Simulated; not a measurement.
**CeTiGe: which magnetic order is lowest**

Aim: find out whether CeTiGe carries moments, and which collinear order costs least.

Calculated with an electronic-structure code; PBE with U = 7.8 eV on Ce f; plane-wave spin-polarised DFT, collinear, default PAW files, self-consistent single point.

In doubt: warnings of the run leave room for a lower electronic state, so energies may not be the lowest and differences between runs may mislead; a part-filled 4f shell, where there is one, can sit in one of many states, so energies may not be the lowest and differences between runs may mislead.

### Step 1. Starting point

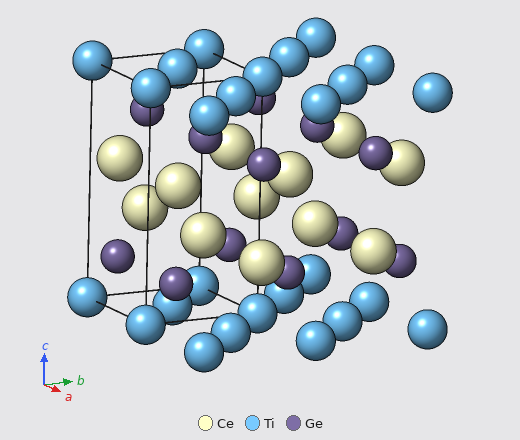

Start, viewed slightly off an axis; cerium light yellow, titanium blue, germanium purple. 2×2×1 cells are drawn. Some periodic images of atoms are drawn too.

### Step 2. Run 1 (ferro ++)

The first start has every moment pointing the same way.

File input.yaml:

```yaml
crystal:
  lattice:
    - [4.062421, 0.0, 0.0]
    - [0.0, 4.062421, 0.0]
    - [0.0, 0.0, 7.845132]
  atoms:
    - { symbol: Ce, position: [0.0, 0.5, 0.354506], spin: 1.0 }
    - { symbol: Ce, position: [0.5, 0.0, 0.645494], spin: 1.0 }
    - { symbol: Ti, position: [0.5, 0.5, 0.0] }
    - { symbol: Ti, position: [0.0, 0.0, 0.0] }
    - { symbol: Ge, position: [0.5, 0.0, 0.230865] }
    - { symbol: Ge, position: [0.0, 0.5, 0.769135] }
magnetization:
  spin_polarized: true
kpoints:
  mp_grid: { grid: [8, 8, 6] }
hamiltonian:
  xc: pbe
  hubbard: { sites: [{ species: Ce, l: f, u_eff: 7.8 }] }
scf:
  occupations: { method: fermi_dirac, width: 0.05 }
  lower_state_search: "off"
checkpoint:
  write: ground.run
  compress: false
  write_wavefunctions: false
  write_every: 100000
```

The run is started by

```bash
$ dft run input.yaml --threads 4 --pin off --max-ram 8192MiB --backend cpu --events-out ev --progress --plain --runs-dir out
```

Numbers of over 12 decimals in the logs are rounded to 6 here.

What it wrote:

```text
Ce: projections on atomic orbitals take those of the free atom [Kr 4d10] 4f1 5s2 5p6 5d1 6s2, of charge +0.00 (hamiltonian.pseudopotentials.projection_atoms); the dataset's partial waves leave at most 1.4e-5 of an orbital's norm unspanned inside its sphere
Ti: projections on atomic orbitals take those of the free atom [Ne] 3s2 3p6 3d2 4s2, of charge +0.00 (hamiltonian.pseudopotentials.projection_atoms); the dataset's partial waves leave at most 4.1e-7 of an orbital's norm unspanned inside its sphere
Ge: projections on atomic orbitals take those of the free atom [Ar] 3d10 4s2 4p2, of charge +0.00 (hamiltonian.pseudopotentials.projection_atoms); the dataset's partial waves leave at most 1.2e-6 of an orbital's norm unspanned inside its sphere
band count auto-derived: 57, from the close of a first SCF at 47 (N_el = 76.0; filled up to band 38; 47 by the electrons, moments and atoms)
Engine: dft, aarch64-unknown-linux-gnu
Pseudopotentials: kind: paw
Pseudopotential: Ce, paw, valence charge 12, recommended cutoff 420 eV (normal), Ce.paw
Pseudopotential: Ti, paw, valence charge 12, recommended cutoff 420 eV (normal), Ti.paw
Pseudopotential: Ge, paw, valence charge 14, recommended cutoff 420 eV (normal), Ge.paw
Functional definition: PBE
  parameter kappa = 0.804
  parameter beta = 0.066725
  exchange = pbe_x(kappa = kappa, mu = beta*pi^2/3)
  correlation = pbe_c(beta = beta)
Crystal: 6 atoms, lattice volume = 129.470 Å³
Basis set: ecut = 420 eV, 2515 PW (Γ)
Bands: 47, of which v1, the nominal top of the filled ones, is band 38 counted from 1 (37 counted from 0)
Symmetry: 16 space group operations
Space group: P4/nmm (ITA 129), of the structure as read, at distance tolerance 5.1e-5 Å
Magnetic group: BNS 129.411 (UNI 1071), of the structure as read, at distance tolerance 5.1e-5 Å
k-points: 60 of 384
Non-local potential: Ce, projectors of the file, l = 0: 3, l = 1: 2, l = 2: 2, l = 3: 3
Non-local potential: Ti, projectors of the file, l = 0: 3, l = 1: 2, l = 2: 3, l = 3: 1
Non-local potential: Ge, projectors of the file, l = 0: 2, l = 1: 2, l = 2: 3, l = 3: 1
PAW form: soft (Blöchl's): semilocal exchange-correlation on the pseudo side does not see the compensation charge
PAW one-centre angular grid: Ce, 590 points (default); XC on 64 Gauss nodes
PAW one-centre angular grid: Ti, 590 points (default); XC on 64 Gauss nodes
PAW one-centre angular grid: Ge, 590 points (default); XC on 64 Gauss nodes
Initial density: superposition of atomic densities (chi_scale 0.1, normalization cell, long waves kept (reshape's long-wave potential 0.14 eV rms))
Starting moments: Σ|m| = 2 μB on 2 of 6 sites
Initial wavefunctions: pseudopotential atomic-orbital guess
Functional: x = pbe(κ = 0.804, μ = 0.219515), c = pbe(β = 0.066725)
SCF iter   1: F=—  HF=-26751.204999 eV  |F-HF|=—  |Δ(HF+E_count)|=         —  Δρ=9.41e-2 (↑9.41e-2 ↓8.54e-2)  dr2=5.46e1  dr2_m=3.62e-1  M=0.433 μB ∫|m|=0.560 μB  β_m=0.30  ethr=3.10e-3  ⟨swp⟩=8.1  Hψ=26306  notcnv=0
preconditioner: auto → Kerker (q_TF=auto, 2.497 Å⁻¹)  [metal: Δε(μ)=0.011 eV  Ē_g=14.309 eV  σ=0.050 eV  W_gap=0.06  n_scr=38 (ndim 8)  ℏωp=24.4 eV  f_vac=0.001  D(μ)=5.44/eV (n_scr^D=46)]
spin=Collinear: Kerker preconditioning applied to the charge; magnetization (m = ρ↑ − ρ↓) channel mixes plain (no charge-response kernel on spin).
SCF iter   2: F=—  HF=-26744.415800 eV  |F-HF|=—  |Δ(HF+E_count)|=    6.79e0  Δρ=6.71e-2 (↑6.71e-2 ↓6.26e-2)  dr2=1.45e1  dr2_m=1.81e-1  M=0.438 μB ∫|m|=0.511 μB  β_m=0.30  ethr=3.10e-3  ⟨swp⟩=4.5  Hψ=13376  notcnv=0  defer=118
SCF iter   3: F=—  HF=-26739.449985 eV  |F-HF|=—  |Δ(HF+E_count)|=    4.97e0  Δρ=3.48e-2 (↑3.48e-2 ↓3.32e-2)  dr2=3.53e0  dr2_m=9.14e-2  M=0.379 μB ∫|m|=0.439 μB  β_m=0.30  ethr=3.10e-3  ⟨swp⟩=11.8  Hψ=28335  notcnv=0  defer=318
SCF iter   4: F=—  HF=-26745.749604 eV  |F-HF|=—  |Δ(HF+E_count)|=    6.30e0  Δρ=4.16e-1 (↑4.16e-1 ↓4.75e-2)  dr2=3.40e2  dr2_m=4.89e1  M=8.335 μB ∫|m|=8.601 μB  β_m=1.00  ethr=3.10e-3  ⟨swp⟩=18.4  Hψ=61252  notcnv=2  defer=224
SCF iter   5: F=—  HF=-26747.099707 eV  |F-HF|=—  |Δ(HF+E_count)|=    1.35e0  Δρ=4.90e-1 (↑4.90e-1 ↓9.18e-2)  dr2=5.77e2  dr2_m=5.52e1  M=12.150 μB ∫|m|=12.234 μB  β_m=1.00  ethr=3.10e-3  ⟨swp⟩=9.2  Hψ=26741  notcnv=2  defer=99
SCF iter   6: F=—  HF=-26737.830094 eV  |F-HF|=—  |Δ(HF+E_count)|=    9.27e0  Δρ=3.41e-1 (↑3.41e-1 ↓8.82e-2)  dr2=3.23e2  dr2_m=2.44e1  M=9.774 μB ∫|m|=10.091 μB  β_m=1.00  ethr=3.10e-3  ⟨swp⟩=5.9  Hψ=18279  notcnv=1  defer=402
SCF iter   7: F=—  HF=-26750.731571 eV  |F-HF|=—  |Δ(HF+E_count)|=    1.29e1  Δρ=3.83e-1 (↑3.83e-1 ↓8.97e-2)  dr2=3.89e2  dr2_m=3.10e1  M=10.672 μB ∫|m|=10.804 μB  β_m=1.00  ethr=3.10e-3  ⟨swp⟩=3.8  Hψ=10122  notcnv=0  defer=372
SCF iter   8: F=—  HF=-26765.393695 eV  |F-HF|=—  |Δ(HF+E_count)|=    1.47e1  Δρ=5.72e-1 (↑5.72e-1 ↓1.04e-1)  dr2=7.85e2  dr2_m=7.44e1  M=14.146 μB ∫|m|=14.201 μB  β_m=1.00  ethr=3.10e-3  ⟨swp⟩=4.8  Hψ=12677  notcnv=3  defer=368
SCF iter   9: F=—  HF=-26738.287169 eV  |F-HF|=—  |Δ(HF+E_count)|=    2.71e1  Δρ=5.19e-1 (↑5.19e-1 ↓9.91e-2)  dr2=6.70e2  dr2_m=6.27e1  M=13.850 μB ∫|m|=13.925 μB  β_m=1.00  ethr=3.10e-3  ⟨swp⟩=4.3  Hψ=12596  notcnv=0  defer=400
SCF iter  10: F=—  HF=-26771.248174 eV  |F-HF|=—  |Δ(HF+E_count)|=    3.30e1  Δρ=5.71e-1 (↑5.71e-1 ↓1.11e-1)  dr2=7.98e2  dr2_m=7.27e1  M=14.366 μB ∫|m|=14.396 μB  β_m=1.00  ethr=3.10e-3  ⟨swp⟩=4.1  Hψ=12446  notcnv=0  defer=396
[...]
spin-set hold released at iteration 19 (site moments' squared step at or under half its running peak, from the soft ceiling on): the magnetisation degrees of freedom join the quasi-Newton model from the next iteration; the mixer history was flushed
[...]
SCF iter  62: F=—  HF=-26742.333658 eV  |F-HF|=—  |Δ(HF+E_count)|=   4.68e-4  Δρ=2.26e-4 (↑2.26e-4 ↓1.29e-4)  dr2=1.65e-4  dr2_m=2.85e-5  M=2.971 μB ∫|m|=3.055 μB  β_m=1.00  ethr=1.70e-8  ⟨swp⟩=4.3  Hψ=16394  notcnv=0  defer=173
SCF iter  63: F=—  HF=-26742.333531 eV  |F-HF|=—  |Δ(HF+E_count)|=   1.28e-4  Δρ=1.38e-4 (↑9.17e-5 ↓1.38e-4)  dr2=1.07e-4  dr2_m=7.54e-6  M=3.093 μB ∫|m|=3.176 μB  β_m=0.35  ethr=1.70e-8  ⟨swp⟩=4.2  Hψ=13665  notcnv=0  defer=171
SCF iter  64: F=—  HF=-26742.333558 eV  |F-HF|=—  |Δ(HF+E_count)|=   2.69e-5  Δρ=2.13e-4 (↑1.59e-4 ↓2.13e-4)  dr2=8.31e-5  dr2_m=3.68e-5  M=2.990 μB ∫|m|=3.076 μB  β_m=1.00  ethr=1.70e-8  ⟨swp⟩=4.3  Hψ=13806  notcnv=0  defer=170
SCF iter  65: F=—  HF=-26742.333574 eV  |F-HF|=—  |Δ(HF+E_count)|=   1.63e-5  Δρ=1.44e-4 (↑7.71e-5 ↓1.44e-4)  dr2=8.43e-5  dr2_m=1.11e-5  M=3.010 μB ∫|m|=3.095 μB  β_m=1.00  ethr=1.70e-8  ⟨swp⟩=3.8  Hψ=12136  notcnv=0  defer=170
SCF iter  66: F=—  HF=-26742.333567 eV  |F-HF|=—  |Δ(HF+E_count)|=   6.88e-6  Δρ=4.90e-5 (↑2.59e-5 ↓4.90e-5)  dr2=1.18e-5  dr2_m=1.23e-6  M=3.030 μB ∫|m|=3.114 μB  β_m=1.00  ethr=1.70e-8  ⟨swp⟩=3.5  Hψ=11792  notcnv=0  defer=170
SCF iter  67: F=—  HF=-26742.333565 eV  |F-HF|=—  |Δ(HF+E_count)|=   2.26e-6  Δρ=1.16e-5 (↑4.80e-6 ↓1.16e-5)  dr2=4.93e-7  dr2_m=6.55e-8  M=3.039 μB ∫|m|=3.123 μB  β_m=1.00  ethr=1.55e-8  ⟨swp⟩=2.7  Hψ=10092  notcnv=0  defer=170
SCF iter  68: F=-26742.333564 eV  HF=-26742.333564 eV  |F-HF|=2.36e-9  |Δ(HF+E_count)|=   2.38e-7  Δρ=1.52e-6 (↑1.20e-6 ↓1.52e-6)  dr2=4.94e-9  dr2_m=1.62e-9  M=3.042 μB ∫|m|=3.125 μB  ethr=1.32e-10  ⟨swp⟩=17.2  Hψ=41562  notcnv=0
SCF 1, on 47 bands, converged in 68 iterations: F = -26742.333564 eV; the run's SCF on all bands comes behind
  greatest PAW one-centre occupation: 0.999 electrons in one spin orbital (limit 2), on the Ti atom at site 3 (counted from 0), in its partial waves of l = 0
The result of the SCF on 47 bands, without forces or a stress, told ahead of the SCF on all bands, whose result is the run's:
No search for a lower state was made along the close's negative reading: the deck asks for none (scf.lower_state_search: off) (following: asked_to_warn; scf.lower_state_search in the input reference).
SCF converged after 68 iterations
Magnetization: 3.0421 μB (39.5211 up, 36.4789 down)
Absolute magnetization: 3.1124 μB (∫|ρ↑−ρ↓|, with the PAW one-centre terms)
Spin contamination: 0.0717 ħ² per cell (⟨S²⟩ above its minimum at these occupations)
Per-site moments (μB) at R_I (Å): [(1.115904, 1.250664), (1.115904, 1.250664), (0.090573, 1.122587), (0.090573, 1.122587), (-0.011744, 1.122587), (-0.011744, 1.122587)]
Free energy (F): -26742.333564 eV
Harris-Foulkes:  -26742.333564 eV  (|F-HF|=2.36e-9)
Internal energy: -26742.272104 eV  (E = F + TS)
E sigma→0 (E₀):  -26742.302834 eV
Entropy (-TS):   -0.061461 eV (-10.243 meV/atom)
Fermi energy:    13.269162 eV
--- Per-component energies (eV) ---
  E_band       = -492.302568
  E_kinetic    = 1512.718763
  E_local      = -7529.210071  (includes V_loc(G=0)·N_el)
  E_nonlocal   = 776.586259
  E_hartree    = 3262.365712
  E_xc         = -794.888055
  E_vxc        = -871.939831  (∫ρ·V_xc dr)
  E_hubbard    = 0.377132  (on-site DFT+U / exact-exchange correction)
  E_vhub       = -7.303879  (the Hubbard potential's part of the band-sum identity)
  E_paw        = -17094.198708  (= ΣΔE_a)
  E_vpaw       = -897.883527  (= ΣTr[D̂ρ^β])
  E_aug_tail   = 0.000815  (compensation charges beyond the density's cutoff)
  E_ewald      = -6876.023951
  E_smearing   = -0.061461  (= −TS)
  E_closure    = 0.000000  (closes the sum)
  Σ components = -26742.333564   (vs F -26742.333564, Δ=0.00e0)
--- Band table (eV; the first three rows and the last of 120) ---
  k-point 0 ↑: bands = [... 34 lower, 11.6514, 12.1261, 12.4617, 13.1304, 13.1304, 13.3234, 13.8009, 14.6080, ... 5 higher]
  k-point 1 ↑: bands = [... 34 lower, 11.7024, 12.3229, 12.4659, 13.0726, 13.0726, 13.3937, 13.5207, 14.6787, ... 5 higher]
  k-point 2 ↑: bands = [... 34 lower, 11.8299, 12.4745, 12.7649, 12.9600, 12.9600, 13.1032, 13.4096, 14.8847, ... 5 higher]
  k-point 59 ↓: bands = [... 34 lower, 12.8467, 12.8467, 13.2136, 13.2136, 14.1342, 14.1342, 15.1506, 15.1506, ... 5 higher]
Of that result alone: The SCF converged. Along the directions that its mixing steps explored, a Ritz value of the dielectric operator 1 − χ₀K read negative at each of the last 4 readings (its real part and the size of its imaginary part sum to between -0.19 and -0.18).
Bands: 57, of which v1, the nominal top of the filled ones, is band 38 counted from 1 (37 counted from 0)
Initial density: handed on by an earlier stage of this run
Starting moments: Σ|m| = 2 μB on 2 of 6 sites; this step starts from the density that it was given
iter 1 solved again at ethr=1.24e-7 eV; its pass at ethr=3.10e-3 eV (dr2=9.41e-5 eV) is discarded
SCF iter   1: F=—  HF=-26742.333565 eV  |F-HF|=—  |Δ(HF+E_count)|=         —  Δρ=1.49e-6 (↑1.22e-6 ↓1.49e-6)  dr2=4.81e-9  dr2_m=1.60e-9  M=3.042 μB ∫|m|=3.125 μB  β_m=0.30  ethr=1.24e-7  ⟨swp⟩=4.2  Hψ=54996  notcnv=0
eigensolver tolerance schedule: the retry pair's looser diagonalisation over-reported the residual by 19581.01 of it (diagonalisation noise at 3.60 of the residual, at the tolerance the schedule requests for it); recorded, not acted on — ethr = c·dr2/N_el stays at c = 1.0e-1
preconditioner: auto → Kerker (q_TF=auto, 2.497 Å⁻¹)  [metal: Δε(μ)=0.009 eV  Ē_g=16.364 eV  σ=0.050 eV  W_gap=0.04  n_scr=38 (ndim 8)  ℏωp=24.4 eV  f_vac=0.002  D(μ)=7.60/eV (n_scr^D=76)]
spin=Collinear: Kerker preconditioning applied to the charge; magnetization (m = ρ↑ − ρ↓) channel mixes plain (no charge-response kernel on spin).
SCF iter   2: F=-26742.333564 eV  HF=-26742.333564 eV  |F-HF|=1.24e-9  |Δ(HF+E_count)|=   2.05e-7  Δρ=1.40e-6 (↑1.40e-6 ↓1.16e-6)  dr2=1.14e-9  dr2_m=1.78e-9  M=3.042 μB ∫|m|=3.125 μB  ethr=6.33e-12  ⟨swp⟩=11.0  Hψ=32315  notcnv=0
SCF 2 converged in 2 iterations: F = -26742.333564 eV  dr2 = 1.14e-9
No search for a lower state was made along the close's negative reading: the deck asks for none (scf.lower_state_search: off) (following: asked_to_warn; scf.lower_state_search in the input reference).
SCF converged after 70 iterations (68 of them on 47 bands)
Magnetization: 3.0421 μB (39.5210 up, 36.4790 down)
Absolute magnetization: 3.1124 μB (∫|ρ↑−ρ↓|, with the PAW one-centre terms)
Spin contamination: 0.0717 ħ² per cell (⟨S²⟩ above its minimum at these occupations)
Per-site moments (μB) at R_I (Å): [(1.115904, 1.250664), (1.115904, 1.250664), (0.090561, 1.122587), (0.090561, 1.122587), (-0.011744, 1.122587), (-0.011744, 1.122587)]
Free energy (F): -26742.333564 eV
Harris-Foulkes:  -26742.333564 eV  (|F-HF|=1.24e-9)
Internal energy: -26742.272104 eV  (E = F + TS)
E sigma→0 (E₀):  -26742.302834 eV
Entropy (-TS):   -0.061461 eV (-10.243 meV/atom)
Fermi energy:    13.269166 eV
--- Per-component energies (eV) ---
  E_band       = -492.302217
  E_kinetic    = 1512.718611
  E_local      = -7529.206523  (includes V_loc(G=0)·N_el)
  E_nonlocal   = 776.585879
  E_hartree    = 3262.362530
  E_xc         = -794.888172
  E_vxc        = -871.939980  (∫ρ·V_xc dr)
  E_hubbard    = 0.377133  (on-site DFT+U / exact-exchange correction)
  E_vhub       = -7.303876  (the Hubbard potential's part of the band-sum identity)
  E_paw        = -17094.198426  (= ΣΔE_a)
  E_vpaw       = -897.883124  (= ΣTr[D̂ρ^β])
  E_aug_tail   = 0.000815  (compensation charges beyond the density's cutoff)
  E_ewald      = -6876.023951
  E_smearing   = -0.061461  (= −TS)
  E_closure    = 0.000000  (closes the sum)
  Σ components = -26742.333564   (vs F -26742.333564, Δ=0.00e0)
--- Band table (eV; the first three rows and the last of 120) ---
  k-point 0 ↑: bands = [... 34 lower, 11.6514, 12.1261, 12.4617, 13.1304, 13.1304, 13.3234, 13.8009, 14.6080, ... 15 higher]
  k-point 1 ↑: bands = [... 34 lower, 11.7024, 12.3229, 12.4660, 13.0726, 13.0726, 13.3937, 13.5207, 14.6787, ... 15 higher]
  k-point 2 ↑: bands = [... 34 lower, 11.8298, 12.4745, 12.7649, 12.9600, 12.9600, 13.1032, 13.4096, 14.8847, ... 15 higher]
  k-point 59 ↓: bands = [... 34 lower, 12.8467, 12.8467, 13.2136, 13.2136, 14.1342, 14.1342, 15.1506, 15.1506, ... 15 higher]
Occupation matrices written to <dir>
```

Elapsed: 2.8 min, on 4 threads of Arm Neoverse V2, shared host; peak memory 1.1 GiB.

Site moment by atom:

| atom | site moment (μB) |
| --- | --- |
| Ce1 | 1.12 |
| Ce2 | 1.12 |
| Ti3 | 0.09 |
| Ti4 | 0.09 |
| Ge5 | -0.01 |
| Ge6 | -0.01 |

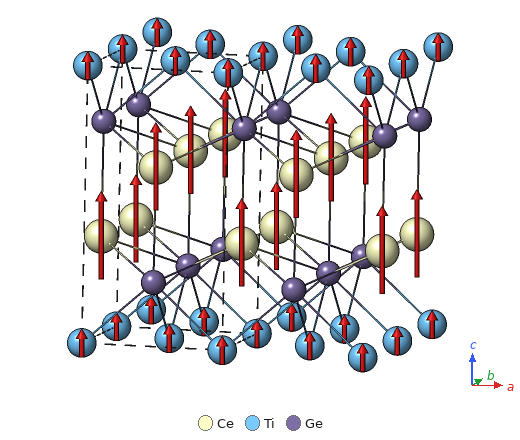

Site moment as arrows, the longest 1.12 μB. Up and down stand for the sign. Arrows give size and sign along the axis of quantisation, drawn up and down the page. Each arrow also spans its atom, so small moments look longer than they are. 2×2×1 cells are drawn. Some periodic images of atoms are drawn too.

The run ends ferromagnetic, with moments up to 1.12 μB.

[end of part 1 of 2]

[Logs and program files are shortened in this print: banners, set-up blocks, solver, clock and traceback lines can be left out without a mark of their own.]

[Logs are printed without paths, hosts, clocks, repeated set-up lines and the standing remarks that a program may print on its own settings, such as how far it seeks lower states.]

[Hosts, paths, dates, database ids (printed as entryN), source tags and the programs' standing remarks are cut or masked in the printed files.]

[Where a cell is said to come from a database of computed structures, the database is the Materials Project.]
